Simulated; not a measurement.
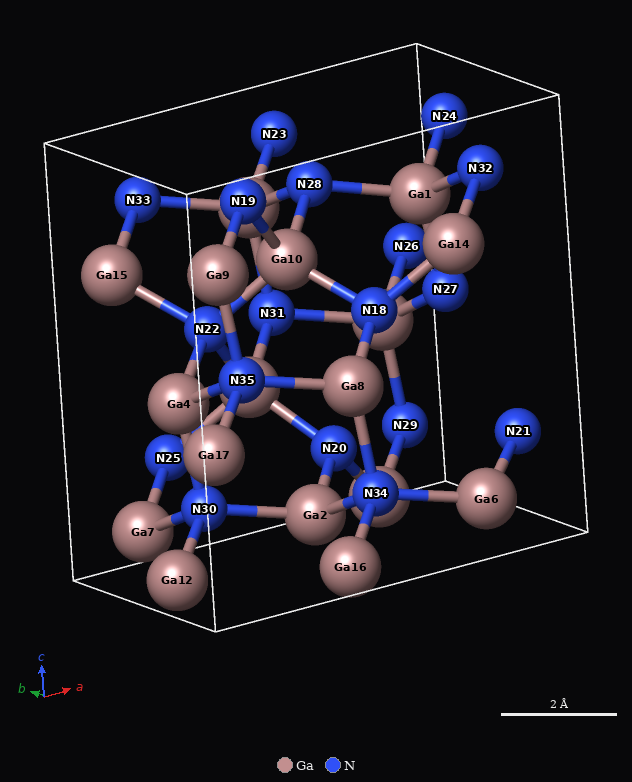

Fig. 1: The input geometry (ball-and-stick view of the cell of the calculation, seen slightly off an axis; atoms are numbered from 1 in the order of the input).

# Nudged elastic band of Ga$_{17}$N$_{18}$ (charge −3) (part 1 of 4)

Ga$_{17}$N$_{18}$ (defect cell, 35 atoms in the cell, total charge −3), computed with DFT PBE, scalar-relativistic, plane waves, PAW, no spin polarisation.

The structure derives from an entry of the Crystallography Open Database. Figures and captions count atoms from 1; the log counts them from 0 in places.

## Input file
```yaml
crystal:
  lattice:
    - [0.0, -5.5744824149, 5.2430304722]
    - [4.8276433843, 2.7872412075, 5.2430304722]
    - [-4.8276433843, 2.7872412075, 5.2430304722]
  atoms:
    - { symbol: Ga, position: [0.7786718882, 0.4453385549, 0.7721653792] }
    - { symbol: Ga, position: [0.4472704426, 0.4464676512, 0.1139371092] }
    - { symbol: Ga, position: [0.7786718882, 0.7721653792, 0.4453385549] }
    - { symbol: Ga, position: [0.1054987125, 0.4453385549, 0.4453385549] }
    - { symbol: Ga, position: [0.446546088, 0.7773012808, 0.7773012808] }
    - { symbol: Ga, position: [0.7798009846, 0.1139371092, 0.1139371092] }
    - { symbol: Ga, position: [0.1106346141, 0.7773012808, 0.1132127546] }
    - { symbol: Ga, position: [0.4472704426, 0.1139371092, 0.4464676512] }
    - { symbol: Ga, position: [0.1106346141, 0.1132127546, 0.7773012808] }
    - { symbol: Ga, position: [0.3948793799, 0.3854842994, 0.7163323799] }
    - { symbol: Ga, position: [0.7188176327, 0.7163323799, 0.0615460465] }
    - { symbol: Ga, position: [0.0496657133, 0.3854842994, 0.0615460465] }
    - { symbol: Ga, position: [0.3948793799, 0.7163323799, 0.3854842994] }
    - { symbol: Ga, position: [0.7188176327, 0.0615460465, 0.7163323799] }
    - { symbol: Ga, position: [0.0523688512, 0.7190355179, 0.7190355179] }
    - { symbol: Ga, position: [0.3873276282, 0.0539942948, 0.0539942948] }
    - { symbol: Ga, position: [0.0496657133, 0.0615460465, 0.3854842994] }
    - { symbol: "N", position: [0.5575684604, 0.2242351271, 0.5821549993] }
    - { symbol: "N", position: [0.2357639997, 0.2391536214, 0.9024306664] }
    - { symbol: "N", position: [0.5575684604, 0.5821549993, 0.2242351271] }
    - { symbol: "N", position: [0.9154883327, 0.2242351271, 0.2242351271] }
    - { symbol: "N", position: [0.2401882835, 0.5702516145, 0.5702516145] }
    - { symbol: "N", position: [0.5724869547, 0.9024306664, 0.9024306664] }
    - { symbol: "N", position: [0.9035849478, 0.5702516145, 0.9068549502] }
    - { symbol: "N", position: [0.2357639997, 0.9024306664, 0.2391536214] }
    - { symbol: "N", position: [0.9035849478, 0.9068549502, 0.5702516145] }
    - { symbol: "N", position: [0.8599503938, 0.5266170605, 0.5266170605] }
    - { symbol: "N", position: [0.5143492761, 0.5132408746, 0.8464695496] }
    - { symbol: "N", position: [0.846574208, 0.8464695496, 0.1810159428] }
    - { symbol: "N", position: [0.1798028829, 0.5132408746, 0.1810159428] }
    - { symbol: "N", position: [0.5143492761, 0.8464695496, 0.5132408746] }
    - { symbol: "N", position: [0.846574208, 0.1810159428, 0.8464695496] }
    - { symbol: "N", position: [0.180684013, 0.8473506796, 0.8473506796] }
    - { symbol: "N", position: [0.5125600817, 0.1792267484, 0.1792267484] }
    - { symbol: "N", position: [0.1798028829, 0.1810159428, 0.5132408746] }
total_charge: -3
basis:
  ecutwfc: 420
  xc_grid: 2
kpoints:
  mp_grid: { grid: [2, 2, 2], shift: [0.5, 0.5, 0.5] }
hamiltonian:
  xc: pbe
scf:
  occupations: { method: gaussian, width: 0.02 }
output:
  forces: true
neb:
  images: 5
  f_tol: 0.05
  max_iterations: 70
  order_check: false
  final_atoms:
    - { symbol: Ga, position: [0.7253166599, 0.3919833266, 0.3918862392] }
    - { symbol: Ga, position: [0.4474237958, 0.4455343209, 0.1037274153] }
    - { symbol: Ga, position: [0.7788676542, 0.770394082, 0.4474237958] }
    - { symbol: Ga, position: [0.1037274153, 0.4455343209, 0.4474237958] }
    - { symbol: Ga, position: [0.4474237958, 0.770394082, 0.7788676542] }
    - { symbol: Ga, position: [0.7788676542, 0.1140904624, 0.1037274153] }
    - { symbol: Ga, position: [0.105230405, 0.7718970716, 0.105230405] }
    - { symbol: Ga, position: [0.4438751475, 0.1105418141, 0.4438751475] }
    - { symbol: Ga, position: [0.1037274153, 0.1140904624, 0.7788676542] }
    - { symbol: Ga, position: [0.3918862392, 0.3919833266, 0.7253166599] }
    - { symbol: Ga, position: [0.726446136, 0.7207907537, 0.054124087] }
    - { symbol: Ga, position: [0.054124087, 0.3931128026, 0.054124087] }
    - { symbol: Ga, position: [0.3875311981, 0.7196717586, 0.3875311981] }
    - { symbol: Ga, position: [0.7253166599, 0.0585529058, 0.7253166599] }
    - { symbol: Ga, position: [0.054124087, 0.7207907537, 0.726446136] }
    - { symbol: Ga, position: [0.3875311981, 0.0541978648, 0.053005092] }
    - { symbol: Ga, position: [0.053005092, 0.0541978648, 0.3875311981] }
    - { symbol: "N", position: [0.5685502112, 0.2352168779, 0.5685502112] }
    - { symbol: "N", position: [0.2355813946, 0.2356236259, 0.9029516508] }
    - { symbol: "N", position: [0.5689569592, 0.5696183175, 0.2355813946] }
    - { symbol: "N", position: [0.9029516508, 0.2356236259, 0.2355813946] }
    - { symbol: "N", position: [0.2355813946, 0.5696183175, 0.5689569592] }
    - { symbol: "N", position: [0.5689569592, 0.9022480613, 0.9029516508] }
    - { symbol: "N", position: [0.9175439495, 0.5842106162, 0.9175439495] }
    - { symbol: "N", position: [0.2348045597, 0.9014712264, 0.2348045597] }
    - { symbol: "N", position: [0.9029516508, 0.9022480613, 0.5689569592] }
    - { symbol: "N", position: [0.8520702234, 0.5187368901, 0.4948350153] }
    - { symbol: "N", position: [0.4948350153, 0.5187368901, 0.8520702234] }
    - { symbol: "N", position: [0.8443630478, 0.852911062, 0.1862443953] }
    - { symbol: "N", position: [0.1862443953, 0.5110297145, 0.1862443953] }
    - { symbol: "N", position: [0.5129398348, 0.8471679864, 0.5129398348] }
    - { symbol: "N", position: [0.8520702234, 0.161501682, 0.8520702234] }
    - { symbol: "N", position: [0.1862443953, 0.852911062, 0.8443630478] }
    - { symbol: "N", position: [0.5129398348, 0.1796065014, 0.1805013198] }
    - { symbol: "N", position: [0.1805013198, 0.1796065014, 0.5129398348] }
```

Launch command:
```bash
dft run input.yaml --threads 4 --pin off --max-ram 10240MiB --backend cpu --events-out ev --progress --plain --runs-dir out
```

## What the program printed
```
Warning: neb: disabling space-group detection — the band's intermediate images generally break the endpoint symmetry, so no spatial operation reduces the k-mesh or symmetrises the density, except that a semilocal band can use its path's symmetry ahead of convergence; time reversal is kept, so that k and −k are solved as one point where they differ and the mesh holds both, and exact exchange and, on two spinor components, a DFT+U term hold to it where the run has them: on two components no moment then forms, and a state that bears one, which a typed moment (crystal.atoms[].spin; refused beside efield: under a hybrid functional) reaches, can lie lower, under hf by electronvolts; crystal.symmetry.detect: false (a key that needs symmetry detection or time reversal refuses this as the deck is read) with time_reversal: false beside it drops time reversal too
Engine: dft, x86_64-unknown-linux-gnu
Pseudopotentials: kind: paw
Pseudopotential: Ga, paw, valence charge 13, recommended cutoff 420 eV (normal), Ga.paw
Pseudopotential: N, paw, valence charge 5, recommended cutoff 420 eV (normal), N.paw
Functional definition: PBE
  parameter kappa = 0.804
  parameter beta = 0.06672455060314922
  exchange = pbe_x(kappa = kappa, mu = beta*pi^2/3)
  correlation = pbe_c(beta = beta)
parallel-image band execution: 2 concurrent image workers
NEB image 0
Crystal: 35 atoms, lattice volume = 423.295 Å³
Basis set: ecut = 420 eV, 8267 PW (Γ), exchange–correlation on 108×108×108 points (8 copies of the dense FFT grid, shifted against one another)
Bands: 192, of which v1, the nominal top of the filled ones, is band 157 counted from 1 (156 counted from 0)
Symmetry: 1 space group operations
k-points: 4 of 8 (time reversal used)
Non-local potential: Ga, projectors of the file, l = 0: 2, l = 1: 2, l = 2: 3, l = 3: 1
Non-local potential: N, projectors of the file, l = 0: 2, l = 1: 2, l = 2: 1
PAW form: soft (Blöchl's): semilocal exchange-correlation on the pseudo side does not see the compensation charge
PAW one-centre angular grid: Ga, 590 points (default); XC on 64 Gauss nodes
PAW one-centre angular grid: N, 110 points (default); XC on 64 Gauss nodes
Initial density: superposition of atomic densities (neutral atoms scaled as one to the charged cell's electrons: chi_scale 0, normalization atom), corrected by the library's trained network
Initial wavefunctions: pseudopotential atomic-orbital guess
Functional: x = pbe(κ = 0.804, μ = 0.2195149727645171), c = pbe(β = 0.06672455060314922)
SCF iter   1: F=—  HF=-71207.672300 eV  |F-HF|=—  |Δ(HF+E_count)|=         —  Δρ=4.53e-2  dr2=6.23e0  ethr=1.77e-3  ⟨swp⟩=6.0  Hψ=2677  notcnv=0  defer=39
preconditioner: auto → Resta (q_TF=auto, 2.596 Å⁻¹)  ε∞=5.3  [insulator: Δε(μ)=2.797 eV  Ē_g=15.497 eV  σ=0.020 eV  W_gap=1.00  n_scr=124 (ndim 8)  ℏωp=32.0 eV  f_vac=0.026  D(μ)=0.00/eV (n_scr^D=0)  ε∞_Penn≈5.3]
SCF iter   2: F=—  HF=-71205.607417 eV  |F-HF|=—  |Δ(HF+E_count)|=    2.06e0  Δρ=1.46e-2  dr2=7.90e-1  ethr=1.77e-3  ⟨swp⟩=2.0  Hψ=1474  notcnv=0  defer=106
SCF iter   3: F=—  HF=-71205.202520 eV  |F-HF|=—  |Δ(HF+E_count)|=   4.05e-1  Δρ=7.28e-3  dr2=2.93e-1  ethr=2.52e-4  ⟨swp⟩=2.0  Hψ=1268  notcnv=0  defer=106
SCF iter   4: F=—  HF=-71205.124017 eV  |F-HF|=—  |Δ(HF+E_count)|=   7.85e-2  Δρ=2.44e-3  dr2=2.83e-2  ethr=9.32e-5  ⟨swp⟩=3.0  Hψ=1292  notcnv=0  defer=106
SCF iter   5: F=—  HF=-71205.132311 eV  |F-HF|=—  |Δ(HF+E_count)|=   8.29e-3  Δρ=1.47e-3  dr2=9.40e-3  ethr=9.01e-6  ⟨swp⟩=2.0  Hψ=1539  notcnv=0  defer=106
SCF iter   6: F=—  HF=-71205.130026 eV  |F-HF|=—  |Δ(HF+E_count)|=   2.28e-3  Δρ=2.99e-4  dr2=7.67e-4  ethr=2.99e-6  ⟨swp⟩=2.0  Hψ=1233  notcnv=0  defer=106
SCF iter   7: F=—  HF=-71205.130447 eV  |F-HF|=—  |Δ(HF+E_count)|=   4.20e-4  Δρ=1.87e-4  dr2=1.37e-4  ethr=2.44e-7  ⟨swp⟩=2.0  Hψ=1247  notcnv=0  defer=106
SCF iter   8: F=—  HF=-71205.130446 eV  |F-HF|=—  |Δ(HF+E_count)|=   8.20e-8  Δρ=7.11e-5  dr2=2.04e-5  ethr=4.38e-8  ⟨swp⟩=2.0  Hψ=1290  notcnv=0  defer=106
SCF iter   9: F=—  HF=-71205.129820 eV  |F-HF|=—  |Δ(HF+E_count)|=   6.26e-4  Δρ=2.17e-5  dr2=1.93e-6  ethr=6.48e-9  ⟨swp⟩=2.0  Hψ=1283  notcnv=0  defer=106
SCF iter  10: F=—  HF=-71205.129823 eV  |F-HF|=—  |Δ(HF+E_count)|=   2.82e-6  Δρ=1.09e-5  dr2=4.99e-7  ethr=6.15e-10  ⟨swp⟩=3.0  Hψ=1268  notcnv=0  defer=106
SCF iter  11: F=-71205.129823 eV  HF=-71205.129823 eV  |F-HF|=1.20e-8  |Δ(HF+E_count)|=   1.61e-7  Δρ=3.38e-6  dr2=5.40e-8  ethr=3.18e-11  ⟨swp⟩=3.0  Hψ=3171  notcnv=0
SCF 1 converged in 11 iterations: F = -71205.129823 eV  dr2 = 5.40e-8
  greatest PAW one-centre occupation: 0.996 electrons in one spin orbital (limit 2), on the Ga atom at site 7 (counted from 0), in its partial waves of l = 2
NSCF: frozen V_eff on 4 k-points
NEB image 6
SCF iter   1: F=—  HF=-71207.672296 eV  |F-HF|=—  |Δ(HF+E_count)|=         —  Δρ=4.53e-2  dr2=6.30e0  ethr=1.77e-3  ⟨swp⟩=6.0  Hψ=2627  notcnv=0  defer=57
preconditioner: auto → Resta (q_TF=auto, 2.596 Å⁻¹)  ε∞=5.3  [insulator: Δε(μ)=2.814 eV  Ē_g=15.501 eV  σ=0.020 eV  W_gap=1.00  n_scr=124 (ndim 8)  ℏωp=32.0 eV  f_vac=0.027  D(μ)=0.00/eV (n_scr^D=0)  ε∞_Penn≈5.3]
SCF iter   2: F=—  HF=-71205.597035 eV  |F-HF|=—  |Δ(HF+E_count)|=    2.08e0  Δρ=1.46e-2  dr2=7.98e-1  ethr=1.77e-3  ⟨swp⟩=2.0  Hψ=1474  notcnv=0  defer=106
SCF iter   3: F=—  HF=-71205.191215 eV  |F-HF|=—  |Δ(HF+E_count)|=   4.06e-1  Δρ=7.27e-3  dr2=2.94e-1  ethr=2.54e-4  ⟨swp⟩=2.0  Hψ=1268  notcnv=0  defer=106
SCF iter   4: F=—  HF=-71205.112917 eV  |F-HF|=—  |Δ(HF+E_count)|=   7.83e-2  Δρ=2.45e-3  dr2=2.81e-2  ethr=9.36e-5  ⟨swp⟩=2.8  Hψ=1290  notcnv=0  defer=106
SCF iter   5: F=—  HF=-71205.121480 eV  |F-HF|=—  |Δ(HF+E_count)|=   8.56e-3  Δρ=1.47e-3  dr2=9.41e-3  ethr=8.94e-6  ⟨swp⟩=2.0  Hψ=1533  notcnv=0  defer=106
SCF iter   6: F=—  HF=-71205.119214 eV  |F-HF|=—  |Δ(HF+E_count)|=   2.27e-3  Δρ=2.96e-4  dr2=7.39e-4  ethr=3.00e-6  ⟨swp⟩=2.0  Hψ=1258  notcnv=0  defer=106
SCF iter   7: F=—  HF=-71205.119659 eV  |F-HF|=—  |Δ(HF+E_count)|=   4.45e-4  Δρ=1.99e-4  dr2=1.59e-4  ethr=2.35e-7  ⟨swp⟩=2.0  Hψ=1247  notcnv=0  defer=106
SCF iter   8: F=—  HF=-71205.119648 eV  |F-HF|=—  |Δ(HF+E_count)|=   1.13e-5  Δρ=7.02e-5  dr2=1.90e-5  ethr=5.07e-8  ⟨swp⟩=2.0  Hψ=1286  notcnv=0  defer=106
SCF iter   9: F=—  HF=-71205.119032 eV  |F-HF|=—  |Δ(HF+E_count)|=   6.16e-4  Δρ=2.18e-5  dr2=2.00e-6  ethr=6.06e-9  ⟨swp⟩=2.0  Hψ=1165  notcnv=0  defer=106
SCF iter  10: F=—  HF=-71205.119035 eV  |F-HF|=—  |Δ(HF+E_count)|=   2.98e-6  Δρ=1.14e-5  dr2=5.33e-7  ethr=6.36e-10  ⟨swp⟩=3.0  Hψ=1238  notcnv=0  defer=106
SCF iter  11: F=-71205.119035 eV  HF=-71205.119035 eV  |F-HF|=1.46e-8  |Δ(HF+E_count)|=   1.59e-7  Δρ=3.46e-6  dr2=5.46e-8  ethr=3.18e-11  ⟨swp⟩=3.0  Hψ=3136  notcnv=0
SCF 2 converged in 11 iterations: F = -71205.119035 eV  dr2 = 5.46e-8
[... from here on the iterations of each SCF are left out, up to the last one ...]
NSCF: frozen V_eff on 4 k-points
NEB end point (image 0): max|allowed force component| = 6.437e-3 eV/Å (the criterion of neb.relax_end_points is 1.000e-2)
NEB end point (image 6): max|allowed force component| = 1.949e-2 eV/Å (the criterion of neb.relax_end_points is 1.000e-2)
NEB image 1
preconditioner: auto → Resta (q_TF=auto, 2.596 Å⁻¹)  ε∞=5.3  [insulator: Δε(μ)=2.742 eV  Ē_g=15.485 eV  σ=0.020 eV  W_gap=1.00  n_scr=124 (ndim 8)  ℏωp=32.0 eV  f_vac=0.023  D(μ)=0.00/eV (n_scr^D=0)  ε∞_Penn≈5.3]
SCF 3 converged in 11 iterations: F = -71202.906076 eV  dr2 = 6.69e-8
NEB image 2
preconditioner: auto → Resta (q_TF=auto, 2.596 Å⁻¹)  ε∞=5.3  [insulator: Δε(μ)=2.498 eV  Ē_g=15.501 eV  σ=0.020 eV  W_gap=1.00  n_scr=124 (ndim 8)  ℏωp=32.0 eV  f_vac=0.019  D(μ)=0.00/eV (n_scr^D=0)  ε∞_Penn≈5.3]
SCF 4 converged in 11 iterations: F = -71195.576564 eV  dr2 = 7.18e-8
NEB image 3
preconditioner: auto → Resta (q_TF=auto, 2.596 Å⁻¹)  ε∞=5.2  [insulator: Δε(μ)=2.305 eV  Ē_g=15.515 eV  σ=0.020 eV  W_gap=1.00  n_scr=124 (ndim 8)  ℏωp=32.0 eV  f_vac=0.018  D(μ)=0.00/eV (n_scr^D=0)  ε∞_Penn≈5.2]
SCF 5 converged in 11 iterations: F = -71189.909928 eV  dr2 = 7.45e-8
NEB image 4
preconditioner: auto → Resta (q_TF=auto, 2.596 Å⁻¹)  ε∞=5.3  [insulator: Δε(μ)=2.539 eV  Ē_g=15.499 eV  σ=0.020 eV  W_gap=1.00  n_scr=124 (ndim 8)  ℏωp=32.0 eV  f_vac=0.020  D(μ)=0.00/eV (n_scr^D=0)  ε∞_Penn≈5.3]
SCF 6 converged in 11 iterations: F = -71195.478246 eV  dr2 = 8.06e-8
NEB image 5
preconditioner: auto → Resta (q_TF=auto, 2.596 Å⁻¹)  ε∞=5.3  [insulator: Δε(μ)=2.772 eV  Ē_g=15.489 eV  σ=0.020 eV  W_gap=1.00  n_scr=124 (ndim 8)  ℏωp=32.0 eV  f_vac=0.022  D(μ)=0.00/eV (n_scr^D=0)  ε∞_Penn≈5.3]
SCF 7 converged in 11 iterations: F = -71202.742327 eV  dr2 = 7.72e-8
NEB iter   1: max|band force component| = 4.834e1 eV/Å  barrier→ = 15.2199 eV  barrier← = 15.2091 eV  Δτ_max = 0.1946 Å  (77 SCF iters)
NEB image 1
Initial density: handed on by an earlier stage of this run
Initial wavefunctions: those handed on with the density
preconditioner: auto → Resta (q_TF=auto, 2.596 Å⁻¹)  ε∞=4.8  [insulator: Δε(μ)=2.144 eV  Ē_g=16.349 eV  σ=0.020 eV  W_gap=1.00  n_scr=124 (ndim 8)  ℏωp=32.0 eV  f_vac=0.019  D(μ)=0.00/eV (n_scr^D=0)  ε∞_Penn≈4.8]
SCF 8 converged in 9 iterations: F = -71204.115181 eV  dr2 = 3.65e-8
NEB image 2
preconditioner: auto → Resta (q_TF=auto, 2.596 Å⁻¹)  ε∞=4.8  [insulator: Δε(μ)=2.084 eV  Ē_g=16.367 eV  σ=0.020 eV  W_gap=1.00  n_scr=124 (ndim 8)  ℏωp=32.0 eV  f_vac=0.015  D(μ)=0.00/eV (n_scr^D=0)  ε∞_Penn≈4.8]
SCF 9 converged in 10 iterations: F = -71202.131952 eV  dr2 = 4.11e-8
NEB image 3
preconditioner: auto → Resta (q_TF=auto, 2.596 Å⁻¹)  ε∞=4.8  [insulator: Δε(μ)=2.128 eV  Ē_g=16.371 eV  σ=0.020 eV  W_gap=1.00  n_scr=124 (ndim 8)  ℏωp=32.0 eV  f_vac=0.014  D(μ)=0.00/eV (n_scr^D=0)  ε∞_Penn≈4.8]
SCF 10 converged in 10 iterations: F = -71200.796097 eV  dr2 = 7.86e-8
NEB image 4
preconditioner: auto → Resta (q_TF=auto, 2.596 Å⁻¹)  ε∞=4.8  [insulator: Δε(μ)=2.280 eV  Ē_g=16.346 eV  σ=0.020 eV  W_gap=1.00  n_scr=124 (ndim 8)  ℏωp=32.0 eV  f_vac=0.016  D(μ)=0.00/eV (n_scr^D=0)  ε∞_Penn≈4.8]
SCF 11 converged in 10 iterations: F = -71201.594826 eV  dr2 = 4.54e-8
NEB image 5
preconditioner: auto → Resta (q_TF=auto, 2.596 Å⁻¹)  ε∞=4.8  [insulator: Δε(μ)=2.251 eV  Ē_g=16.349 eV  σ=0.020 eV  W_gap=1.00  n_scr=124 (ndim 8)  ℏωp=32.0 eV  f_vac=0.019  D(μ)=0.00/eV (n_scr^D=0)  ε∞_Penn≈4.8]
SCF 12 converged in 9 iterations: F = -71203.937922 eV  dr2 = 5.14e-8
NEB iter   2: max|band force component| = 1.252e1 eV/Å  barrier→ = 4.3337 eV  barrier← = 4.3229 eV  Δτ_max = 0.1085 Å  (48 SCF iters)
[... from here on the SCF iterations and repeated set-up lines of each step are left out, up to the last step ...]
NEB image 1
SCF 13 converged in 8 iterations: F = -71204.477277 eV  dr2 = 7.81e-8
NEB image 2
SCF 14 converged in 9 iterations: F = -71203.341812 eV  dr2 = 5.82e-8
NEB image 3
SCF 15 converged in 9 iterations: F = -71202.231533 eV  dr2 = 4.63e-8
NEB image 4
SCF 16 converged in 8 iterations: F = -71202.550046 eV  dr2 = 9.17e-8
NEB image 5
SCF 17 converged in 8 iterations: F = -71204.325941 eV  dr2 = 7.23e-8
NEB iter   3: max|band force component| = 6.625e0 eV/Å  barrier→ = 2.8983 eV  barrier← = 2.8875 eV  Δτ_max = 0.0948 Å  (42 SCF iters)
NEB image 1
SCF 18 converged in 7 iterations: F = -71204.528206 eV  dr2 = 9.13e-8
NEB image 2
SCF 19 converged in 8 iterations: F = -71203.848459 eV  dr2 = 7.94e-8
NEB image 3
SCF 20 converged in 8 iterations: F = -71202.945017 eV  dr2 = 6.98e-8
NEB image 4
SCF 21 converged in 8 iterations: F = -71202.937703 eV  dr2 = 3.51e-8
NEB image 5
SCF 22 converged in 8 iterations: F = -71204.415596 eV  dr2 = 1.20e-8
NEB iter   4: max|band force component| = 2.817e0 eV/Å  barrier→ = 2.1921 eV  barrier← = 2.1813 eV  Δτ_max = 0.0377 Å  (39 SCF iters)
NEB image 1
SCF 23 converged in 6 iterations: F = -71204.534022 eV  dr2 = 7.87e-8
NEB image 2
SCF 24 converged in 7 iterations: F = -71203.960010 eV  dr2 = 6.77e-8
NEB image 3
SCF 25 converged in 8 iterations: F = -71203.092644 eV  dr2 = 8.68e-9
NEB image 4
SCF 26 converged in 7 iterations: F = -71203.017096 eV  dr2 = 6.78e-8
NEB image 5
SCF 27 converged in 7 iterations: F = -71204.436004 eV  dr2 = 3.33e-8
NEB iter   5: max|band force component| = 1.331e0 eV/Å  barrier→ = 2.1127 eV  barrier← = 2.1019 eV  Δτ_max = 0.0348 Å  (35 SCF iters)
NEB image 1
SCF 28 converged in 6 iterations: F = -71204.533582 eV  dr2 = 3.39e-8
NEB image 2
SCF 29 converged in 7 iterations: F = -71203.994489 eV  dr2 = 2.52e-8
NEB image 3
SCF 30 converged in 7 iterations: F = -71203.149900 eV  dr2 = 8.77e-8
NEB image 4
SCF 31 converged in 7 iterations: F = -71203.043639 eV  dr2 = 3.49e-8
NEB image 5
SCF 32 converged in 6 iterations: F = -71204.440567 eV  dr2 = 3.03e-8
NEB iter   6: max|band force component| = 9.437e-1 eV/Å  barrier→ = 2.0862 eV  barrier← = 2.0754 eV  CI = image 4  Δτ_max = 0.1990 Å  (33 SCF iters)
NEB image 1
SCF 33 converged in 7 iterations: F = -71204.589085 eV  dr2 = 8.62e-8
NEB image 2
SCF 34 converged in 8 iterations: F = -71204.064683 eV  dr2 = 5.08e-8
NEB image 3
SCF 35 converged in 9 iterations: F = -71203.373105 eV  dr2 = 1.51e-8
NEB image 4
SCF 36 converged in 9 iterations: F = -71202.870824 eV  dr2 = 2.29e-8
NEB image 5
SCF 37 converged in 8 iterations: F = -71204.177466 eV  dr2 = 3.15e-8
NEB iter   7: max|band force component| = 7.307e-1 eV/Å  barrier→ = 2.2590 eV  barrier← = 2.2482 eV  CI = image 4  Δτ_max = 0.0622 Å  (41 SCF iters)
```

Time and hardware: the PBE path search behind this (35 atoms in its input) took 14 min of wall time on 4 threads of Intel Xeon Platinum 8259CL (Skylake/Cascade Lake), with a peak memory of 2.7 GiB. The host was shared, so the time is rough. The program was a development build.
